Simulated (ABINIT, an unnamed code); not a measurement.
## Converging GW for SiC (P6_3mc) in ABINIT

Aim: raise bands and screening cutoff together for SiC (P6_3mc) and follow gap and time.

Calculated with ABINIT 10.8.3; PBE and many-body steps on it, plane waves.

### Step 1. The structure

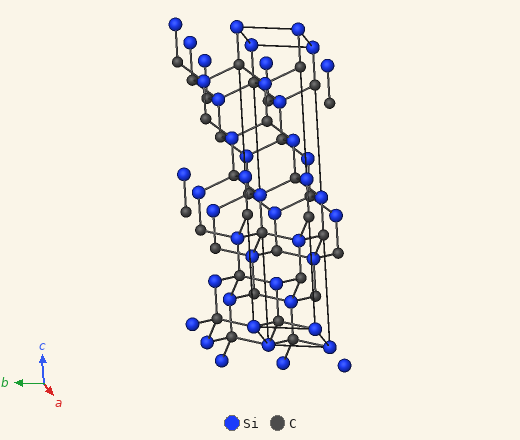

Start, viewed from a free direction; silicon blue, carbon dark grey. 2×2×1 cells are drawn. Bonds to atoms that aren't drawn are left out. Some periodic images of atoms are drawn too.

The cell and positions are those that the Materials Project relaxed with its own functionals (PBE, PBE+U or r2SCAN), kept fixed.

### Step 2. Empty states on the mesh, 6×6×1 mesh, 898 bands

This step: ABINIT 10.8.3; DFT, PBE, plane waves, norm-conserving pseudopotentials.

The sums over transitions need many empty states on a uniform mesh; this step solves for them.

Contents of run.abi:

```
acell 3*1.0 Angstrom
rprim 
  3.076621010229 -0.000000000007 0.000000000000
  -1.538310505109 2.664431952678 0.000000000000
  0.000000000000 0.000000000000 15.098084320000
ntypat 2
znucl 14 6
natom 12
typat 1 1 1 1 1 1 2 2 2 2 2 2
xred 
  0.333333333333 0.666666666667 0.832986150000
  0.666666666667 0.333333333333 0.332986150000
  0.666666666667 0.333333333333 0.666500600000
  0.333333333333 0.666666666667 0.166500600000
  0.000000000000 0.000000000000 0.499729420000
  0.000000000000 0.000000000000 0.999729420000
  0.000000000000 0.000000000000 0.874366410000
  0.000000000000 0.000000000000 0.374366410000
  0.333333333333 0.666666666667 0.707996780000
  0.666666666667 0.333333333333 0.207996780000
  0.666666666667 0.333333333333 0.541521640000
  0.333333333333 0.666666666667 0.041521640000
pp_dirpath "pseudos"
pseudos "Si.upf, C.upf"
ecut 37
ngkpt 6 6 1
nshiftk 1
shiftk 0 0 0
kptopt 1
chksymbreak 0
iscf -2
irdden 1
istwfk *1
nband 898
nbdbuf 80
tolwfr 1e-09
nstep 60
prtvol 0
indata_prefix "in"
outdata_prefix "out"
tmpdata_prefix "tmp"
```

On the command line:

```
$ OMP_NUM_THREADS=1 mpirun -n 16 abinit run.abi > log
```

Numbers of over 12 decimals in the logs are rounded to 6 here.

Output:

```text
.Version 10.8.3 of ABINIT. v10.8.2 released Aug 2026.

 Symmetries : space group P6_3 m c (#186); Bravais hP (primitive hexag.)
[... echo of the input left out ...]
== DATASET  1 ==================================================================
-   mpi_nproc: 16, omp_nthreads: 1 (-1 if OMP is not activated)
-    --> not optimal distribution: autoparal keyword recommended in input file <--

--- !DatasetInfo
iteration_state: {dtset: 1, }
dimensions: {natom: 12, nkpt: 7, mband: 898, nsppol: 1, nspinor: 1, nspden: 1, mpw: 9054, }
cutoff_energies: {ecut:  37.0, pawecutdg:  -1.0, }
[...]
7.32284    7.32296    7.34936    7.35951    7.36509    7.36592    7.38991    7.39335
   7.40015    7.40174    7.40942    7.41539    7.43007    7.43567    7.43975    7.44490
   7.44878    7.45791
 prteigrs : prtvol=0 or 1, do not print more k-points.

== END DATASET(S) ==============================================================
================================================================================

 -outvars: echo values of variables after computation  --------
            nband         898
             nkpt           7
          spgroup         186
 [... the other variables as echoed above ...]

 Calculation completed.
```

The job ended after 21 min (16 MPI ranks of AMD EPYC 7R43, shared host; peak memory 2.5 GiB; 5.7 h of CPU time).

This step gave:

| Property | Result |
| --- | --- |
| gap | 2.027 eV |
| k of the valence top | 0, 0, 0 |
| k of the conduction bottom | 0.5, 0, 0 |
| least direct gap | 3.130 eV |
| k points computed | 7 |
| lowest point of the top converged band, above the valence top | 181.4774 eV |

On this mesh the gap is 2.027 eV.

The density comes from a self-consistent run that is not shown.

### Step 3. Screening, 6×6×1 mesh, 123 bands, screening to 95.2 eV

The RPA dielectric matrix is built and inverted for each q.

This step: RPA screening on PBE, plane waves, norm-conserving pseudopotentials.

Changes to run.abi since step 2:

```diff
@@ -30,10 +30,11 @@
 chksymbreak 0
-iscf -2
-irdden 1
 istwfk *1
-nband 898
-nbdbuf 80
-tolwfr 1e-09
-nstep 60
-prtvol 0
+occopt 1
+irdwfk 1
+optdriver 3
+nband 123
+ecuteps 3.5
+inclvkb 2
+awtr 1
+symchi 1
 indata_prefix "in"
```

Output:

```text
.Version 10.8.3 of ABINIT. v10.8.2 released Aug 2026.

 Symmetries : space group P6_3 m c (#186); Bravais hP (primitive hexag.)
[... echo of the input left out ...]
== DATASET  1 ==================================================================
-   mpi_nproc: 16, omp_nthreads: 1 (-1 if OMP is not activated)

--- !DatasetInfo
iteration_state: {dtset: 1, }
dimensions: {natom: 12, nkpt: 7, mband: 123, nsppol: 1, nspinor: 1, nspden: 1, mpw: 9054, }
cutoff_energies: {ecut:  37.0, pawecutdg:  -1.0, }
electrons: {nelect:   4.80000000E+01, charge:   0.00000000E+00, occopt:   1.00000000E+00, tsmear:   1.00000000E-02, }

 SCREENING: Calculation of the susceptibility and dielectric matrices

 Based on a program developped by R.W. Godby, V. Olevano, G. Onida, and L. Reining.
 Incorporated in ABINIT by V. Olevano, G.-M. Rignanese, and M. Torrent.
.Using double precision arithmetic ; gwpc =  8

[... cell and pseudopotentials left out ...]
--------------------------------------------------------------------------------

 ==== K-mesh for the wavefunctions ====
 Number of points in the irreducible wedge :     7
[... list of points left out ...]
 Together with 12 symmetry operations and time-reversal symmetry
 yields    36 points in the full Brillouin Zone.

 ==== Q-mesh for the screening function ====
 Number of points in the irreducible wedge :     7
[... list of points left out ...]
 Together with 12 symmetry operations and time-reversal symmetry
 yields    36 points in the full Brillouin Zone.

 setmesh: FFT mesh size selected  =    20x   20x  108
          total number of points  =        43200

 vcoul_init : cutoff-mode = AUXILIARY_FUNCTION
 q-points for optical limit:   1
     1)      0.000010    0.000020    0.000030

- screening: taking advantage of time-reversal symmetry
- Maximum band index for partially occupied states nbvw = 24
- Remaining bands to be divided among processors   nbcw = 99
- Number of bands treated by each node ~6

 Number of electrons calculated from density =   48.0000; Expected =   48.0000
 average of density, n =  0.057470
 r_s =    1.6075
 omega_plasma =   23.1248 [eV]

 calculating chi0 at frequencies [eV] :
  1    0.000000E+00    0.000000E+00
  2    0.000000E+00    2.312478E+01

--------------------------------------------------------------------------------
  q-point number  1        q = ( 0.000000, 0.000000, 0.000000) [r.l.u.]
--------------------------------------------------------------------------------
[... chi0 elements left out ...]
 For q-point:  0.000010 0.000020 0.000030
  dielectric constant =   6.9907
  dielectric constant without local fields =   7.6022

  Average fulfillment of the sum rule on Im[epsilon] for q-point    1 :     76.24  [%]
[... wings left out ...]
  q-point number  2        q = ( 0.166667, 0.000000, 0.000000) [r.l.u.]
--------------------------------------------------------------------------------
[... chi0 elements left out ...]
  Average fulfillment of the sum rule on Im[epsilon] for q-point    2 :     76.58  [%]

 [... 5 further q-points ...]
```

Elapsed: 35 s, on 16 MPI ranks; peak memory 5.6 GiB; 9.2 min of CPU time.

This step gave:

```
ε∞ with local fields, on this mesh, along the program's q direction : 6.991
the same without local fields                                       : 7.602
plasma frequency                                                    : 23.12 eV
plane waves in the screening matrix                                 : 271
```

Local fields lower ε∞ by 8 %. On a Γ-centred mesh this coarse the value itself is usually too large, while a short band sum pulls it down.

### Step 4. 123 bands, 95.2 eV

The self-energy is evaluated for the states that the input lists, and the levels follow from it, in one-shot runs by the linearised quasiparticle equation.

This step: G0W0 on PBE, plane waves, norm-conserving pseudopotentials.

Changes to run.abi since step 3:

```diff
@@ -33,8 +33,17 @@
 irdwfk 1
-optdriver 3
+optdriver 4
 nband 123
+gwcalctyp 0
+ecutsigx 37
+symsigma 1
+nkptgw 2
+kptgw 
+  0.0000000000 0.0000000000 0.0000000000
+  0.5000000000 0.0000000000 0.0000000000
+bdgw 
+  23 26
+  23 26
 ecuteps 3.5
-inclvkb 2
-awtr 1
-symchi 1
+irdscr 1
+ppmodel 1
 indata_prefix "in"
```

Output:

```text
.Version 10.8.3 of ABINIT. v10.8.2 released Aug 2026.

 Symmetries : space group P6_3 m c (#186); Bravais hP (primitive hexag.)
[... echo of the input left out ...]
== DATASET  1 ==================================================================
-   mpi_nproc: 16, omp_nthreads: 1 (-1 if OMP is not activated)

--- !DatasetInfo
iteration_state: {dtset: 1, }
dimensions: {natom: 12, nkpt: 7, mband: 123, nsppol: 1, nspinor: 1, nspden: 1, mpw: 9054, }
cutoff_energies: {ecut:  37.0, pawecutdg:  -1.0, }
electrons: {nelect:   4.80000000E+01, charge:   0.00000000E+00, occopt:   1.00000000E+00, tsmear:   1.00000000E-02, }

 SIGMA: Calculation of the GW corrections

 Based on a program developped by R.W. Godby, V. Olevano, G. Onida, and L. Reining.
 Incorporated in ABINIT by V. Olevano, G.-M. Rignanese, and M. Torrent.
.Using double precision arithmetic ; gwpc =  8

[... cell and pseudopotentials left out ...]
--------------------------------------------------------------------------------

 ==== K-mesh for the wavefunctions ====
 Number of points in the irreducible wedge :     7
[... list of points left out ...]
 Together with 12 symmetry operations and time-reversal symmetry
 yields    36 points in the full Brillouin Zone.

 ==== Q-mesh for screening function ====
 Number of points in the irreducible wedge :     7
[... list of points left out ...]
 Together with 12 symmetry operations and time-reversal symmetry
 yields    36 points in the full Brillouin Zone.

 vcoul_init : cutoff-mode = AUXILIARY_FUNCTION
 q-points for optical limit:   1
     1)      0.000010    0.000020    0.000030
 setmesh: FFT mesh size selected  =    27x   27x  160
          total number of points  =       116640

 Number of electrons calculated from density =   48.0000; Expected =   48.0000
 average of density, n =  0.057470
 r_s =    1.6075
 omega_plasma =   23.1248 [eV]

 === KS Band Gaps ===
  >>>> For spin  1
   Minimum direct gap =   3.1302 [eV], located at k-point      :   0.5000  0.0000  0.0000
   Fundamental gap    =   2.0267 [eV], Top of valence bands at :   0.0000  0.0000  0.0000
                                       Bottom of conduction at :   0.5000  0.0000  0.0000
 SIGMA fundamental parameters:
 PLASMON POLE MODEL  1
 number of plane-waves for SigmaX                 8941
 number of plane-waves for SigmaC and W            271
 number of plane-waves for wavefunctions          8941
 number of bands                                   123
 number of independent spin polarizations            1
 number of spinorial components                      1
 number of k-points in IBZ                           7
 number of q-points in IBZ                           7
 number of symmetry operations                      12
 number of k-points in BZ                           36
 number of q-points in BZ                           36
 number of frequencies for dSigma/dE                 9
 frequency step for dSigma/dE [eV]                0.25
 number of omega for Sigma on real axis              0
 max omega for Sigma on real axis  [eV]           0.00
 zcut for avoiding poles [eV]                     0.10

 EPSILON^-1 parameters (SCR file):
 dimension of the eps^-1 matrix on file            271
 dimension of the eps^-1 matrix used               271
 number of plane-waves for wavefunctions          8941
 number of bands                                   123
 number of q-points in IBZ                           7
 number of frequencies                               2
 number of real frequencies                          1
 number of imag frequencies                          1

 matrix elements of self-energy operator (all in [eV])

 Perturbative Calculation

--- !SelfEnergy_ee
iteration_state: {dtset: 1, }
kpoint     : [   0.000,    0.000,    0.000, ]
spin       : 1
KS_gap     :    5.203
QP_gap     :    6.010
Delta_QP_KS:    0.807
data: !SigmaeeData |
     Band     E0 <VxcDFT>   SigX SigC(E0)      Z dSigC/dE  Sig(E)    E-E0       E
       23   6.915 -14.969 -17.624   2.784   0.799  -0.251 -14.866   0.103   7.018
       24   6.915 -14.969 -17.624   2.784   0.799  -0.251 -14.866   0.103   7.018
       25  12.118 -12.157  -6.935  -4.100   0.811  -0.233 -11.247   0.910  13.028
       26  12.288 -12.102  -6.844  -4.144   0.811  -0.233 -11.199   0.903  13.191

--- !SelfEnergy_ee
iteration_state: {dtset: 1, }
kpoint     : [   0.500,    0.000,    0.000, ]
spin       : 1
KS_gap     :    3.130
QP_gap     :    3.872
Delta_QP_KS:    0.742
data: !SigmaeeData |
     Band     E0 <VxcDFT>   SigX SigC(E0)      Z dSigC/dE  Sig(E)    E-E0       E
       23   5.248 -13.924 -17.012   2.897   0.796  -0.257 -14.075  -0.151   5.097
       24   5.811 -14.516 -17.634   3.016   0.795  -0.257 -14.597  -0.081   5.730
       25   8.942 -10.944  -6.767  -3.372   0.821  -0.218 -10.283   0.661   9.603
       26   9.134 -10.790  -6.503  -3.485   0.822  -0.216 -10.131   0.659   9.793

== END DATASET(S) ==============================================================
================================================================================

 -outvars: echo values of variables after computation  --------
           etotal      0.0000000000E+00
            nband         123
             nkpt           7
          spgroup         186
 [... the other variables as echoed above ...]

 Calculation completed.
```

The job ended after 9.4 s (16 MPI ranks; peak memory 3 GiB).

This step gave:

| Property | Result |
| --- | --- |
| G0W0 gap on the points computed | 2.585 eV |
| starting gap on the mesh | 2.027 eV |
| k of the valence top | 0, 0, 0 |
| k of the conduction bottom | 0.5, 0, 0 |
| Z at the valence top | 0.799 |
| Z at the conduction bottom | 0.821 |
| least direct G0W0 gap on the computed points | 3.873 eV |

The gap on the mesh goes from 2.03 eV to 2.58 eV, a correction of +0.56 eV.

### Step 5. Screening, 6×6×1 mesh, 348 bands, screening to 176.9 eV

This step: RPA screening on PBE, plane waves, norm-conserving pseudopotentials.

Changes to run.abi since step 4:

```diff
@@ -33,17 +33,8 @@
 irdwfk 1
-optdriver 4
-nband 123
-gwcalctyp 0
-ecutsigx 37
-symsigma 1
-nkptgw 2
-kptgw 
-  0.0000000000 0.0000000000 0.0000000000
-  0.5000000000 0.0000000000 0.0000000000
-bdgw 
-  23 26
-  23 26
-ecuteps 3.5
-irdscr 1
-ppmodel 1
+optdriver 3
+nband 348
+ecuteps 6.5
+inclvkb 2
+awtr 1
+symchi 1
 indata_prefix "in"
```

Output:

```text
.Version 10.8.3 of ABINIT. v10.8.2 released Aug 2026.

 Symmetries : space group P6_3 m c (#186); Bravais hP (primitive hexag.)
[... echo of the input left out ...]
== DATASET  1 ==================================================================
-   mpi_nproc: 16, omp_nthreads: 1 (-1 if OMP is not activated)

--- !DatasetInfo
iteration_state: {dtset: 1, }
dimensions: {natom: 12, nkpt: 7, mband: 348, nsppol: 1, nspinor: 1, nspden: 1, mpw: 9054, }
cutoff_energies: {ecut:  37.0, pawecutdg:  -1.0, }
electrons: {nelect:   4.80000000E+01, charge:   0.00000000E+00, occopt:   1.00000000E+00, tsmear:   1.00000000E-02, }

 SCREENING: Calculation of the susceptibility and dielectric matrices

 Based on a program developped by R.W. Godby, V. Olevano, G. Onida, and L. Reining.
 Incorporated in ABINIT by V. Olevano, G.-M. Rignanese, and M. Torrent.
.Using double precision arithmetic ; gwpc =  8

[... cell and pseudopotentials left out ...]
--------------------------------------------------------------------------------

 ==== K-mesh for the wavefunctions ====
 Number of points in the irreducible wedge :     7
[... list of points left out ...]
 Together with 12 symmetry operations and time-reversal symmetry
 yields    36 points in the full Brillouin Zone.

 ==== Q-mesh for the screening function ====
 Number of points in the irreducible wedge :     7
[... list of points left out ...]
 Together with 12 symmetry operations and time-reversal symmetry
 yields    36 points in the full Brillouin Zone.

 setmesh: FFT mesh size selected  =    20x   20x  120
          total number of points  =        48000

 vcoul_init : cutoff-mode = AUXILIARY_FUNCTION
 q-points for optical limit:   1
     1)      0.000010    0.000020    0.000030

- screening: taking advantage of time-reversal symmetry
- Maximum band index for partially occupied states nbvw = 24
- Remaining bands to be divided among processors   nbcw = 324
- Number of bands treated by each node ~20

 Number of electrons calculated from density =   48.0000; Expected =   48.0000
 average of density, n =  0.057470
 r_s =    1.6075
 omega_plasma =   23.1248 [eV]

 calculating chi0 at frequencies [eV] :
  1    0.000000E+00    0.000000E+00
  2    0.000000E+00    2.312478E+01

--------------------------------------------------------------------------------
  q-point number  1        q = ( 0.000000, 0.000000, 0.000000) [r.l.u.]
--------------------------------------------------------------------------------
[... chi0 elements left out ...]
 For q-point:  0.000010 0.000020 0.000030
  dielectric constant =   6.9587
  dielectric constant without local fields =   7.6139

  Average fulfillment of the sum rule on Im[epsilon] for q-point    1 :     91.26  [%]
[... wings left out ...]
  q-point number  2        q = ( 0.166667, 0.000000, 0.000000) [r.l.u.]
--------------------------------------------------------------------------------
[... chi0 elements left out ...]
  Average fulfillment of the sum rule on Im[epsilon] for q-point    2 :     91.36  [%]

 [... 5 further q-points ...]
```

Run time: 2 min. Hardware: 16 MPI ranks; peak memory 7.5 GiB.

Numbers from this step:

- ε∞ with local fields, on this mesh, along the program's q direction: 6.959
- the same without local fields: 7.614
- plasma frequency: 23.12 eV
- plane waves in the screening matrix: 675

(Part 1 of 2 ends here.)

[Paths, hosts, dates, memory and timing lines, banners, echoed tables and standing remarks are left out of the program output.]

[Logs are printed without paths, hosts, clocks, repeated set-up lines and the standing remarks that a program may print on its own settings, such as how far it seeks lower states.]

[Runs of the session that timed out or met a known fault of the program may be left out.]

[Hosts, paths, dates, database ids (printed as entryN), source tags and the programs' standing remarks are cut or masked in the printed files.]

[G0W0 gaps are taken among the corrected bands and points alone; a level outside them can change the order at an edge.]

[Where the unnamed code stands beside ABINIT at settings called matched, ABINIT's density can come from a denser mesh and the files from another edition; pairs whose starting gaps differed by over 0.03 eV were left out, so agreement reads better than it is.]
